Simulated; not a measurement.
Single-point calculation of MnO₂

- system: MnO₂ (P-3m1, 3 atoms in the cell)
- method: DFT r2SCAN, scalar-relativistic, plane waves, PAW, spin-polarised

The structure derives from a Materials Project entry. Figures and captions count atoms from 1; the log counts them from 0 in places.

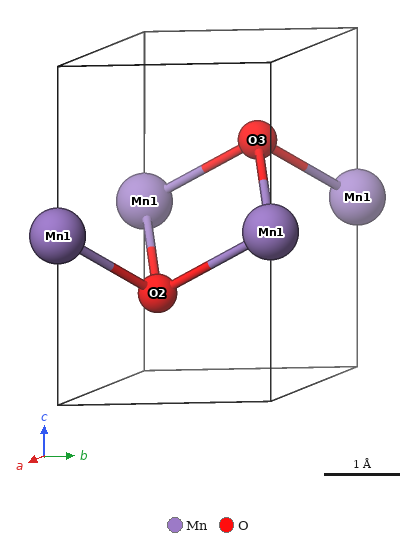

*The input geometry (ball-and-stick view of the cell of the calculation, seen slightly off an axis; atoms are numbered from 1 in the order of the input).*

Near neighbours in the crystal (not all of them lie inside the picture): Mn has 6 O at 1.91 Å; O has 3 Mn at 1.91 Å.

**Input file**
```yaml
crystal:
  lattice:
    - [2.8670324325, 0.0, 0.0]
    - [-1.4335162163, 2.4829229201, 0.0]
    - [0.0, 0.0, 4.6111285686]
  atoms:
    - { symbol: Mn, position: [0.0, 0.0, 0.5], spin: 2.76 }
    - { symbol: O, position: [0.6666666667, 0.3333333333, 0.2926300183] }
    - { symbol: O, position: [0.3333333333, 0.6666666667, 0.7073699817] }
basis:
  ecutwfc: 500
kpoints:
  mp_grid: { grid: [12, 12, 6] }
  band_path:
    path:
      - [0.0, 0.0, 0.0]
      - [0.5, 0.0, 0.0]
      - [0.3333333333, 0.3333333333, 0.0]
      - [0.0, 0.0, 0.5]
      - [0.5, 0.0, 0.5]
      - [0.3333333333, 0.3333333333, 0.5]
      - [-0.125, 0.125, -0.479167]
    npoints: 1
hamiltonian:
  xc: r2scan
scf:
  occupations: { method: gaussian, width: 0.02 }
  n_extra_bands: 4
output:
  forces: true
  stress: true
  eigenvalues: true
  populations: true
magnetization:
  spin_polarized: true
```

Launch command:
```bash
dft run input.yaml --threads 2 --pin off --max-ram 5120MiB --backend cpu --events-out ev --progress --plain --runs-dir out
```

**Output**
```
Warning: the band count 18 (scf.n_extra_bands) hosts the net moment |M| = 2.7600 μB (N_el = 27) but caps the reachable moment at 2·n_bands − N_el = 9.0000 μB, below the 19 bands that the automatic rule leaves for it — a moment growing past the seed, or the majority channel's smearing tail, pins there with fewer empty majority states than that count leaves; raise or omit scf.n_extra_bands unless the cap is intended
scf.n_extra_bands = 4 over 14 filled bands (N_el = 27.0): the run solves 18 bands
Engine: dft, x86_64-unknown-linux-gnu
Pseudopotentials: kind: paw
Pseudopotential: Mn, paw, valence charge 15, recommended cutoff 500 eV (meta_gga), Mn.paw
Pseudopotential: O, paw, valence charge 6, recommended cutoff 500 eV (meta_gga), O.paw
Functional definition: r2SCAN
  parameter k0 = 0.174
  parameter k1 = 0.065
  parameter a1 = 4.9479
  exchange = r2scan_x(k0 = k0, k1 = k1, a1 = a1)
  correlation = r2scan_c
Crystal: 3 atoms, lattice volume = 32.825 Å³
Basis set: ecut = 500 eV, 833 PW (Γ), exchange–correlation on 96×96×144 points (64 copies of the dense FFT grid, shifted against one another)
Bands: 18, of which v1, the nominal top of the filled ones, is band 14 counted from 1 (13 counted from 0)
Symmetry: 12 space group operations
Space group: P-3m1 (ITA 164), of the structure as read, at distance tolerance 3.2e-5 Å
Magnetic group: BNS 164.85 (UNI 1315), of the structure as read, at distance tolerance 3.2e-5 Å
k-points: 100 of 864
Non-local potential: Mn, projectors of the file, l = 0: 3, l = 1: 2, l = 2: 3, l = 3: 1
Non-local potential: O, projectors of the file, l = 0: 2, l = 1: 2, l = 2: 1
PAW form: soft (Blöchl's): semilocal exchange-correlation on the pseudo side does not see the compensation charge
PAW frozen core: Mn, regenerated for the run's functional (the file was generated under x = pbe(κ = 0.804, μ = 0.2195149727645171), c = pbe(β = 0.06672455060314922))
PAW frozen core: O, regenerated for the run's functional (the file was generated under x = pbe(κ = 0.804, μ = 0.2195149727645171), c = pbe(β = 0.06672455060314922))
PAW one-centre angular grid: Mn, 590 points (default); XC on 160 Gauss nodes
PAW one-centre angular grid: O, 302 points (default); XC on 160 Gauss nodes
Initial density: superposition of atomic densities (chi_scale 0.1, normalization cell, long waves kept (reshape's long-wave potential 0.12 eV rms))
Starting moments: Σ|m| = 2.76 μB on 1 of 3 sites
Initial wavefunctions: pseudopotential atomic-orbital guess
Functional: x = r2scan, c = r2scan; τ floored in thin density (d = 2e-4 eV/Å³)
SCF iter   1: F=—  HF=-5041.069254 eV  |F-HF|=—  |Δ(HF+E_count)|=         —  Δρ=9.02e-2 (↑9.02e-2 ↓3.26e-2)  dr2=2.69e0  dr2_τ=3.33e-2  dr2_m=8.14e-1  M=3.000 μB ∫|m|=3.151 μB  β_m=1.00  ethr=3.10e-3  ⟨swp⟩=5.7  Hψ=15969  notcnv=0
Mixer restart at iter 1: flushing history
preconditioner: auto → none  [insulator: Δε(μ)=0.701 eV  Ē_g=11.251 eV  σ=0.020 eV  W_gap=1.00  n_scr=8 (ndim 8)  ℏωp=28.3 eV  f_vac=0.092  D(μ)=0.00/eV (n_scr^D=0)  ε∞_Penn≈7.3]
SCF iter   2: F=—  HF=-5041.471294 eV  |F-HF|=—  |Δ(HF+E_count)|=   4.02e-1  Δρ=3.13e-2 (↑3.13e-2 ↓1.99e-2)  dr2=4.55e-1  dr2_τ=1.36e-2  dr2_m=2.89e-2  M=3.000 μB ∫|m|=3.103 μB  β_m=1.00  ethr=3.10e-3  ⟨swp⟩=3.0  Hψ=9377  notcnv=0  defer=100  κ⁻¹=1.0e0(r=1)
SCF iter   3: F=—  HF=-5041.456896 eV  |F-HF|=—  |Δ(HF+E_count)|=   1.44e-2  Δρ=1.52e-2 (↑1.52e-2 ↓1.44e-2)  dr2=1.31e-1  dr2_τ=4.97e-3  dr2_m=6.99e-4  M=3.000 μB ∫|m|=3.105 μB  β_m=1.00  ethr=1.69e-3  ⟨swp⟩=3.0  Hψ=6675  notcnv=0  defer=100  κ⁻¹=3.2e-2(r=2)
SCF iter   4: F=—  HF=-5041.656531 eV  |F-HF|=—  |Δ(HF+E_count)|=         —  Δρ=8.57e-3 (↑8.57e-3 ↓8.49e-3)  dr2=2.77e-2  dr2_τ=1.30e-3  dr2_m=1.78e-3  M=3.000 μB ∫|m|=3.125 μB  β_m=1.00  ethr=4.86e-4  ⟨swp⟩=3.1  Hψ=7446  notcnv=0  defer=100
Mixer restart at iter 4: flushing history
SCF iter   5: F=—  HF=-5041.709957 eV  |F-HF|=—  |Δ(HF+E_count)|=   5.34e-2  Δρ=5.75e-3 (↑5.75e-3 ↓5.66e-3)  dr2=1.25e-2  dr2_τ=5.88e-4  dr2_m=4.67e-5  M=3.000 μB ∫|m|=3.129 μB  β_m=1.00  ethr=1.02e-4  ⟨swp⟩=2.2  Hψ=7623  notcnv=0  defer=100  κ⁻¹=1.0e0(r=1)
SCF iter   6: F=—  HF=-5041.755437 eV  |F-HF|=—  |Δ(HF+E_count)|=   4.55e-2  Δρ=2.17e-3 (↑2.12e-3 ↓2.17e-3)  dr2=1.74e-3  dr2_τ=9.89e-5  dr2_m=7.17e-5  M=3.000 μB ∫|m|=3.126 μB  β_m=1.00  ethr=4.61e-5  ⟨swp⟩=2.9  Hψ=7722  notcnv=0  defer=100  κ⁻¹=1.4e-1(r=2)
SCF iter   7: F=—  HF=-5041.764178 eV  |F-HF|=—  |Δ(HF+E_count)|=   8.74e-3  Δρ=7.32e-4 (↑7.32e-4 ↓5.55e-4)  dr2=5.35e-5  dr2_τ=6.80e-6  dr2_m=7.86e-5  M=3.000 μB ∫|m|=3.118 μB  β_m=1.00  ethr=6.43e-6  ⟨swp⟩=2.3  Hψ=7477  notcnv=0  defer=100  κ⁻¹=1.8e-2(r=3)
SCF iter   8: F=—  HF=-5041.764391 eV  |F-HF|=—  |Δ(HF+E_count)|=   2.13e-4  Δρ=2.06e-4 (↑2.06e-4 ↓2.03e-4)  dr2=1.32e-5  dr2_τ=7.71e-7  dr2_m=6.00e-7  M=3.000 μB ∫|m|=3.112 μB  β_m=1.00  ethr=1.98e-7  ⟨swp⟩=2.0  Hψ=6809  notcnv=0  defer=100  κ⁻¹=9.7e-4(r=4)
SCF iter   9: F=—  HF=-5041.764469 eV  |F-HF|=—  |Δ(HF+E_count)|=   7.80e-5  Δρ=1.11e-4 (↑1.11e-4 ↓1.00e-4)  dr2=3.30e-6  dr2_τ=1.72e-7  dr2_m=3.09e-7  M=3.000 μB ∫|m|=3.111 μB  β_m=1.00  ethr=4.89e-8  ⟨swp⟩=2.0  Hψ=6279  notcnv=0  defer=100  κ⁻¹=1.7e-4(r=5)
SCF iter  10: F=—  HF=-5041.764503 eV  |F-HF|=—  |Δ(HF+E_count)|=   3.43e-5  Δρ=2.64e-5 (↑2.48e-5 ↓2.64e-5)  dr2=4.24e-7  dr2_τ=8.21e-9  dr2_m=2.85e-8  M=3.000 μB ∫|m|=3.110 μB  β_m=1.00  ethr=1.22e-8  ⟨swp⟩=2.0  Hψ=6321  notcnv=0  defer=100  κ⁻¹=1.4e-5(r=6)
SCF iter  11: F=—  HF=-5041.764510 eV  |F-HF|=—  |Δ(HF+E_count)|=   6.79e-6  Δρ=1.31e-5 (↑1.31e-5 ↓1.18e-5)  dr2=5.45e-8  dr2_τ=2.78e-9  dr2_m=2.35e-8  M=3.000 μB ∫|m|=3.109 μB  β_m=1.00  ethr=1.57e-9  ⟨swp⟩=2.1  Hψ=6325  notcnv=0  defer=100  κ⁻¹=2.6e-6(r=7)
SCF iter  12: F=—  HF=-5041.764511 eV  |F-HF|=—  |Δ(HF+E_count)|=   1.39e-6  Δρ=5.18e-6 (↑3.33e-6 ↓5.18e-6)  dr2=1.28e-8  dr2_τ=2.52e-10  dr2_m=1.99e-9  M=3.000 μB ∫|m|=3.109 μB  β_m=1.00  ethr=2.02e-10  ⟨swp⟩=2.5  Hψ=6594  notcnv=0  defer=100  κ⁻¹=5.1e-7(r=8)
SCF iter  13: F=—  HF=-5041.764512 eV  |F-HF|=—  |Δ(HF+E_count)|=   4.20e-7  Δρ=2.46e-6 (↑2.18e-6 ↓2.46e-6)  dr2=6.17e-10  dr2_τ=6.01e-11  dr2_m=9.90e-10  M=3.000 μB ∫|m|=3.109 μB  β_m=1.00  ethr=4.75e-11  ⟨swp⟩=2.5  Hψ=6655  notcnv=0  defer=100  κ⁻¹=1.1e-7(r=8)
SCF iter  14: F=-5041.764512 eV  HF=-5041.764512 eV  |F-HF|=4.90e-8  |Δ(HF+E_count)|=   9.61e-8  Δρ=1.67e-6 (↑1.67e-6 ↓1.25e-6)  dr2=1.67e-9  dr2_τ=2.67e-11  dr2_m=8.22e-11  M=3.000 μB ∫|m|=3.109 μB  ethr=2.29e-12  ⟨swp⟩=4.6  Hψ=14868  notcnv=0
SCF 1 converged in 14 iterations: F = -5041.764512 eV  dr2 = 1.67e-9
  greatest PAW one-centre occupation: 1.000 electrons in one spin orbital (limit 2), on the Mn atom at site 0 (counted from 0), in its partial waves of l = 1
```

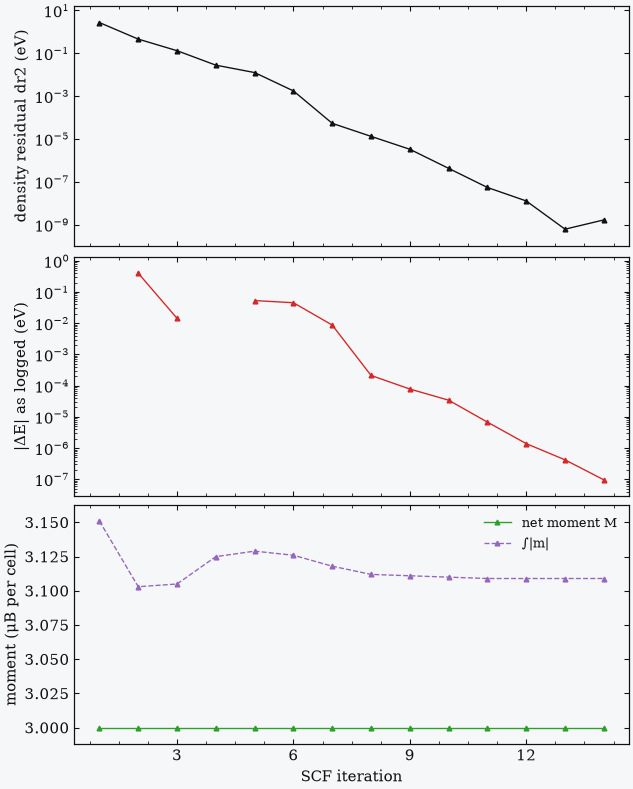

*Convergence of the self-consistent field: density residual dr2, size of the energy change and magnetic moment against the SCF iteration.*

The residual comes down, with one marked jump up, by a factor of about 2.5, at step 14. The net moment stays at 3.0 μB per cell.

```
this state was not tested for a lower state beside it, because the mixer in use, unlike msr1, does not test its closes by its own steps (another_mixer; see scf.mixing.algorithm and scf.lower_state_search)
NSCF: frozen V_eff on 7 k-points
SCF converged after 14 iterations
Magnetization: 3.0000 μB (15.0000 up, 12.0000 down)
Absolute magnetization: 3.1117 μB (∫|ρ↑−ρ↓|, with the PAW one-centre terms)
Spin contamination: 0.0450 ħ² per cell (⟨S²⟩ above its minimum at these occupations)
Per-site moments (μB) at R_I (Å): [(2.606789049754705, 0.7885437017999692), (0.012225501848349227, 0.7885437017999692), (0.012225501848349257, 0.7885437017999694)]
Free energy (F): -5041.764512 eV
Harris-Foulkes:  -5041.764512 eV  (|F-HF|=4.90e-8)
Internal energy: -5041.764512 eV  (E = F + TS)
E sigma→0 (E₀):  -5041.764512 eV
Fermi energy:    8.030045 eV
--- Per-component energies (eV) ---
  E_band       = -398.218959
  E_kinetic    = 649.676772
  E_local      = -3551.818944  (includes V_loc(G=0)·N_el)
  E_nonlocal   = 333.315596
  E_hartree    = 1447.354587
  E_xc         = -255.897609
  E_vxc        = -371.959566  (∫ρ·V_xc dr)
  E_paw        = -1624.216663  (= ΣΔE_a)
  E_vpaw       = -376.771939  (= ΣTr[D̂ρ^β])
  E_aug_tail   = 0.001939  (compensation charges beyond the density's cutoff)
  E_vtau       = 24.629855  (kinetic-family band-sum trace: ∫τ·v_τ [+ j·A + Jᵃ·Aᵃ] dr)
  E_ewald      = -2039.833265
  E_core_change = -0.346925  (= ΣΔE_core)
  E_smearing   = -0.000000  (= −TS)
  E_closure    = -0.000000  (closes the sum)
  Σ components = -5041.764512   (vs F -5041.764512, Δ=0.00e0)
--- Forces (eV/Å), atoms counted from 1 ---
  atom   1  Mn     0.00000000    -0.00000000     0.00000000
  atom   2  O     -0.00000000     0.00000000     0.31037349
  atom   3  O      0.00000000    -0.00000000    -0.31037349
  max |Σ_I F_I| component: 5.55e-17 eV/Å
--- Stress (GPa, compression-positive) ---
       -3.814315      -0.000000      -0.000000
       -0.000000      -3.814315      -0.000000
       -0.000000      -0.000000      -2.485841
  P = ⅓ Tr σ = -3.3715 GPa (-33.715 kbar)
--- Band table (eV; the first three rows and the last of 200) ---
  k-point 0 ↑: bands = ["-77.6944", "-45.1246", "-45.0708", "-45.0708", "-13.0749", "-10.8491", "0.8350", "1.3912", "1.3912", "4.3997", "4.3997", "6.0557", "6.0557", "6.3163", "6.5434", "10.4627", "10.4627", "15.0832"]
  k-point 1 ↑: bands = ["-77.6944", "-45.1247", "-45.0708", "-45.0708", "-13.0464", "-10.8959", "0.9707", "1.3943", "1.3943", "4.3984", "4.3984", "5.8767", "6.0442", "6.0442", "6.7643", "10.4762", "10.4762", "15.4344"]
  k-point 2 ↑: bands = ["-77.6944", "-45.1247", "-45.0708", "-45.0708", "-12.9859", "-10.9927", "1.2761", "1.4007", "1.4007", "4.3957", "4.3957", "5.2826", "6.0214", "6.0214", "6.8995", "10.5032", "10.5032", "16.3188"]
  k-point 99 ↓: bands = ["-73.4951", "-41.0987", "-41.0987", "-40.7593", "-11.2770", "-11.2770", "2.1035", "2.1035", "2.8096", "4.4708", "4.7300", "4.7300", "9.4293", "10.1620", "10.1620", "11.4808", "11.4808", "21.0037"]
--- Löwdin populations: 3 sites ---
  site symbol       q [e]    m [muB]
     0     Mn     13.5309     2.9088
     1      O      6.6737     0.0342
     2      O      6.6737     0.0342
  spilling = 0.004506 (of n_electrons = 27.000000)
```

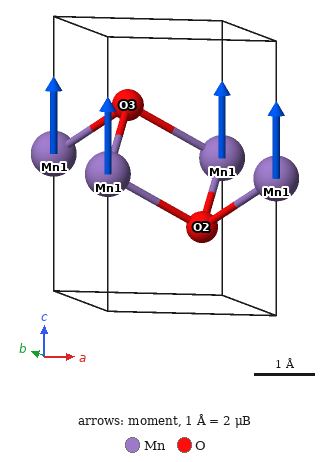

*Magnetic moments of the sites as blue arrows (ball-and-stick view of the cell of the calculation, seen slightly off an axis; atoms are numbered from 1 in the order of the input); small moments hardly show. The run is collinear, so the axis drawn is arbitrary.*

Site moments: Mn1 (2.61 μB). They are counted near the atoms and needn't add up to the moment of the cell.

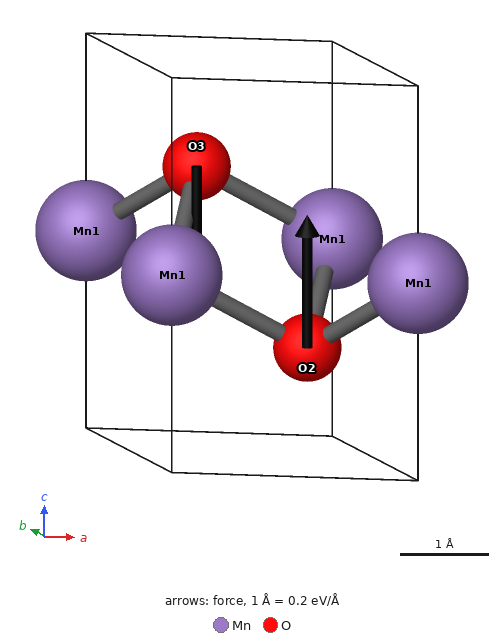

*Forces on the atoms as black arrows (ball-and-stick view of the cell of the calculation, seen slightly off an axis; atoms are numbered from 1 in the order of the input).*

The largest act on O2, O3 (0.31 eV/Å). The geometry is not a stationary point of this energy.

**Results in brief**

- outcome: converged
- space group (tolerance 0.01 Å): P-3m1 (164)
- electrons treated: 27
- free energy: −5041.7645 eV
- Fermi energy: 8.030 eV
- gap on the k-point mesh: 1.95 eV
- gap on the band path: 1.95 eV
- net moment of the cell: 3.00 μB
- integrated absolute moment: 3.11 μB
- pressure: −3.37 GPa
- largest force (length of the vector): 0.310 eV/Å
- hardware: 2 threads of AMD EPYC (Zen 3), 32 GiB of memory available, shared host
- wall time: 14 s (CPU time 26 s)
- peak memory: 0.56 GiB

The electronic state found may not be the lowest one. Notes on the run: the state was not tested for a lower one. Semilocal DFT without U tends to delocalise the d electrons of such compounds and to underestimate the gap.
